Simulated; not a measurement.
# CeTe: which magnetic order is lowest, part 2 of 2

Aim: find out whether CeTe carries moments, and which collinear order costs least.

Plane-wave spin-polarised DFT; first run at PBE with U = 6 eV on Ce f; each input names its own settings.

So far, largest site moment (μB): step 2 (order 1, typed as ferro +) 1.07.

In doubt: a part-filled 4f shell, where there is one, can sit in one of many states (steps 3, 4), so energies may not be the lowest and differences between runs may mislead; couplings from runs with rigid moments are approximate, which bears on exchange couplings and what follows from them; derivatives with an open 4f shell can jump between states (in some of the runs), which bears on exchange couplings and what follows from them.

## Step 3: Run 2 (antiferro q=(0,1/2,1/2) +−) (continued)

Level of this step: PBE with U = 6 eV on Ce f; plane-wave spin-polarised DFT, collinear, default PAW files, self-consistent single point.

Site moment by atom:

| atom | site moment (μB) |
| --- | --- |
| Ce1 | 1.000 |
| Ce2 | -1.000 |
| Te3 | -0.001 |
| Te4 | 0.001 |

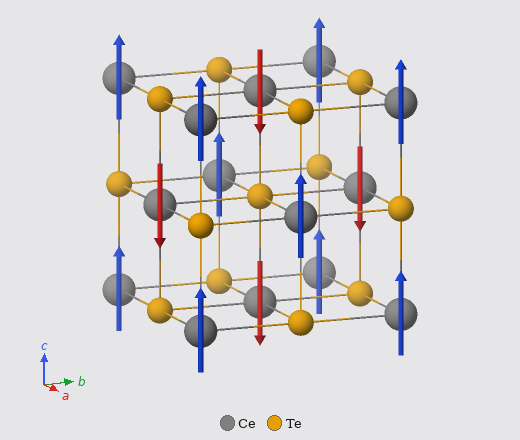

Site moment as arrows, the longest 1.000 μB. Up and down stand for the sign. Arrows give size and sign along the axis of quantisation, drawn up and down the page. The two directions have two colours. Some periodic images of atoms are drawn too.

The run ends antiferromagnetic, with moments up to 1.000 μB, 819 meV an atom below the first run in free energy.

## Step 4: Order 3, typed as antiferro q=(0,0,1/2) +−

The density is converged from the given moments; the state reached depends on that start.

This order needs a doubled cell of 4 atoms.

This run holds the same structure in another cell (b 8.975 → 4.487 Å, c 7.772 → 8.975 Å, α 30.0 → 60.0°, β 54.7 → 60.0°).

input.yaml

```yaml
crystal:
  lattice:
    - [0.0, 3.173, 3.173]
    - [3.173, 0.0, 3.173]
    - [6.346, 6.346, 0.0]
  atoms:
    - { symbol: Ce, position: [0.0, 0.0, 0.0], spin: 1.0 }
    - { symbol: Ce, position: [0.0, 0.0, 0.5], spin: -1.0 }
    - { symbol: Te, position: [0.5, 0.5, 0.25] }
    - { symbol: Te, position: [0.5, 0.5, 0.75] }
magnetization:
  spin_polarized: true
kpoints:
  mp_grid: { grid: [8, 8, 4] }
hamiltonian:
  xc: pbe
  hubbard: { sites: [{ species: Ce, l: f, u_eff: 6.0 }] }
scf:
  occupations: { method: fermi_dirac, width: 0.05 }
  lower_state_search: "off"
checkpoint:
  write: ground.run
  compress: false
  write_wavefunctions: false
  write_every: 100000
```

The run is started by

```sh
$ dft run input.yaml --threads 2 --pin off --max-ram 5120MiB --backend cpu --events-out ev --progress --plain --runs-dir out
```

Numbers of over 12 decimals in the logs are rounded to 6 here.

Output:

```text
[...]
Crystal: 4 atoms, lattice volume = 127.782 Å³
Basis set: ecut = 420 eV, 2467 PW (Γ)
Bands: 35, of which v1, the nominal top of the filled ones, is band 28 counted from 1 (27 counted from 0)
Symmetry: 12 space group operations
[...]
k-points: 35 of 256
[...]
Starting moments: Σ|m| = 2 μB on 2 of 4 sites
[...]
k-point 1 ↑: bands = [... 24 lower, 9.6214, 9.6214, 12.2065, 12.2065, 12.5912, 12.6508, 12.6508, 13.5370, ... 15 higher]
  k-point 2 ↑: bands = [... 24 lower, 9.0089, 9.0089, 12.1376, 12.1376, 12.8571, 12.9268, 13.1363, 13.1363, ... 15 higher]
  k-point 34 ↓: bands = [... 24 lower, 8.7287, 8.7680, 11.8929, 11.9098, 13.4945, 13.5379, 13.6489, 13.7533, ... 15 higher]
Occupation matrices written to <dir>
[key lines of the parts left out:]
SCF converged after 32 iterations (29 of them on 35 bands)
Magnetization: 0.0000 μB (28.0000 up, 28.0000 down)
Free energy (F): -27113.168457 eV
Fermi energy:    12.135311 eV
```

Run time: 24 s. Hardware: 2 threads of Arm Neoverse V2, shared host; peak memory 0.66 GiB.

Site moment by atom:

| atom | site moment (μB) |
| --- | --- |
| Ce1 | 1.37 |
| Ce2 | -1.37 |
| Te3 | 0.00 |
| Te4 | 0.00 |

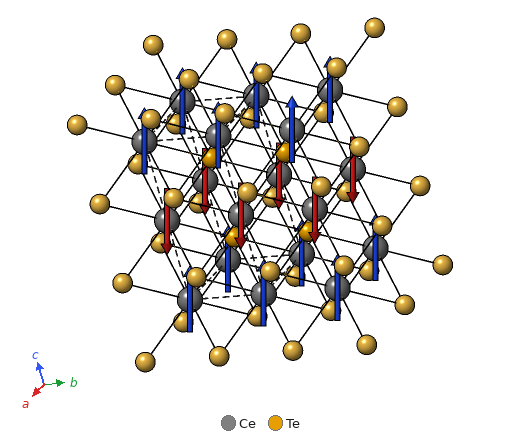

Site moment as arrows, the longest 1.37 μB. Up and down stand for the sign. Arrows give size and sign along the axis of quantisation, drawn up and down the page. The two directions have two colours. 1×2×1 cells are drawn. Some periodic images of atoms are drawn too.

The run ends antiferromagnetic, with moments up to 1.37 μB, 351 meV an atom below the first run in free energy.

## Step 5: Energies of the orders

Lowest of the starts tried; no proof of the ground state. Ranking, by row:

| typed order | final state | order kept | energy over the lowest (meV an atom) | energy (meV a magnetic atom) | largest moment (μB) | net moment (μB a cell) | atoms |
| --- | --- | --- | --- | --- | --- | --- | --- |
| antiferro q=(0,1/2,1/2) +- | antiferromagnetic | yes | 0 | 0 | 1 | 0 | 4 |
| antiferro q=(0,0,1/2) +- | antiferromagnetic | yes | 467.8 | 935.7 | 1.365 | 0 | 4 |
| ferro + | ferromagnetic | yes | 818.7 | 1637 | 1.068 | 1.229 | 2 |

## Step 6: Check by the couplings

Couplings from a run on the lowest state (rigid moments), the nearest shells, then any above a tenth of the largest J:

| pair | distance (Å) | mean J (meV) | range within the shell (meV) |
| --- | --- | --- | --- |
| Ce–Ce | 4.49 | 0.0157 | 0.0081 |
| Ce–Ce | 6.35 | -0.0425 | 0.18 |
| Ce–Ce | 7.77 | 0.00653 | 0 |
| Ce–Ce | 8.97 | -0.00191 | 0.0071 |
| Ce–Ce | 10.03 | 0.00810 | 0 |

With E = −Σ J e·e over ordered pairs, summed pair by pair out to 10.99 Å, the orders cost (meV a magnetic atom):

| typed order | self-consistent | from the couplings |
| --- | --- | --- |
| antiferro q=(0,1/2,1/2) +- | 0.0 | 0.0 |
| antiferro q=(0,0,1/2) +- | 935.7 | -0.7 |
| ferro + | 1637.4 | -0.8 |

## Step 7: Outcome

| Property | Result |
| --- | --- |
| lowest state found | antiferromagnetic (typed antiferro q=(0,1/2,1/2) +−) |
| largest site moment in that state | 1.000 μB |
| net moment a cell in that state | 0 μB |
| next state | antiferromagnetic, 936 meV a magnetic atom higher |

What this shows: Of the runs that finished, the antiferromagnetic state from the start «antiferro q=(0,1/2,1/2) +−» lies lowest, with moments up to 1.000 μB, 936 meV a magnetic atom below the next, another antiferromagnetic state. A coupling run on the lowest state with moments reads a negative rotation (-2.1 meV a cell at q = (0.00, -0.50, 0.00) of its cell, a point of a coarse mesh), so another order, collinear or not, may lie lower; for orders in the ranking the self-consistent energies outweigh this reading. The couplings rank the orders otherwise than the self-consistent runs; why was not tested.

Caveats: Only free energies at a smearing of 0.05 eV are compared; with states at the Fermi level the differences shift at zero width. Only 3 distinct collinear end states were compared; further patterns, canted and longer-period orders are not in the ranking. The cell is a database entry; whether it is the phase that this substance takes at low temperature was not checked, so the results belong to this structure alone. The program's own search for lower states was off in the run that this rests on. Compounds of Ce, Sm and Yb can be of mixed valence; a U then imposes a local moment that the real crystal need not have. The orders lie much further apart than the couplings allow: they ended in unlike orbital states under U, so the ranking is not one of magnetic orders alone and the state may not be the lowest. Open f shells have many stationary orbital fillings and no spin–orbit coupling acts here, so the state need not be the lowest and spin-only moments miss the orbital part.

[Logs and program files are shortened in this print: banners, set-up blocks, solver, clock and traceback lines can be left out without a mark of their own.]

[Logs are printed without paths, hosts, clocks, repeated set-up lines and the standing remarks that a program may print on its own settings, such as how far it seeks lower states.]

[Hosts, paths, dates, database ids (printed as entryN), source tags and the programs' standing remarks are cut or masked in the printed files.]

[Where a cell is said to come from a database of computed structures, the database is the Materials Project.]
